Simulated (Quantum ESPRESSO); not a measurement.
# The Zn K edge of ZnCu: what the core hole does

ZnCu, cubic, space group Pm3̄m (No. 221), with a = 2.945 Å. The absorbing Zn atom has eight Cu at 2.55 Å and six Zn at 2.94 Å as nearest neighbours. The Zn K edge was computed with PBE in Quantum ESPRESSO's XSpectra, from dipole transitions into the empty bands. Each line is drawn as a Lorentzian of 0.83 eV half width that widens to 1.75 eV at 25 eV.

Both curves are for the same site and scaled to the same mean over the first 20 eV, so a change of the whole doesn't show. Each counts energy from its own Fermi level.

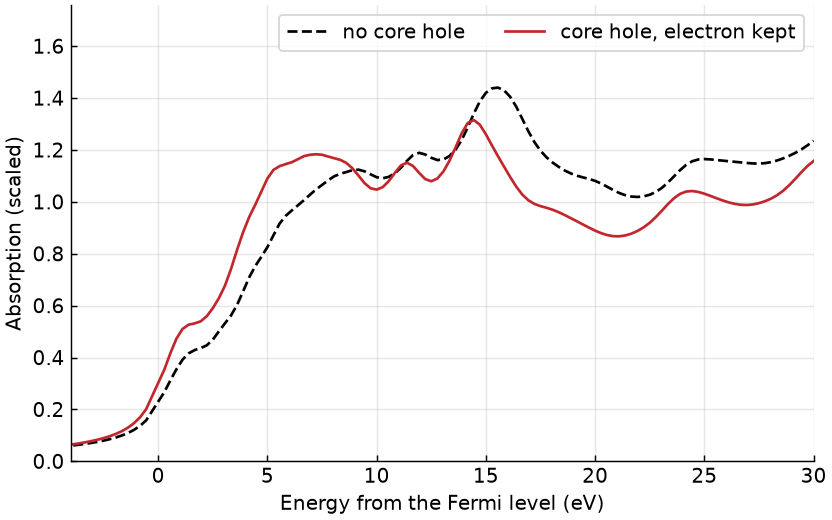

With the hole, the first 6 eV of the scaled curve hold 29 % more weight than without it. Point by point the curves differ by up to 21 % of the greatest height. A core hole attracts the excited electron and pulls the empty states of its atom down. Only 5.9 Å part a hole from its images, so a larger cell could change the shape somewhat.

Wall times of the underlying runs (PBE, ZnCu, cutoff 62 Ry), all on 4 MPI ranks of Arm Neoverse V2, shared host:

| program | run | atoms | k-mesh | core hole | wall time |
| --- | --- | --- | --- | --- | --- |
| Quantum ESPRESSO's pw.x | SCF | 2 | 9×9×9 | – | 4.7 s |
| Quantum ESPRESSO's xspectra.x | absorption spectrum | 2 | 8×8×8 | – | 14 s |
| Quantum ESPRESSO's pw.x | SCF | 16 | 5×5×5 | XCH | 2.3 min |
| Quantum ESPRESSO's xspectra.x | absorption spectrum | 16 | 4×4×4 | XCH | 95 s |

Each time is that of one step. Some steps read the files of earlier runs, which need not all be listed here.

[This study's Quantum ESPRESSO runs used version 7.5.]
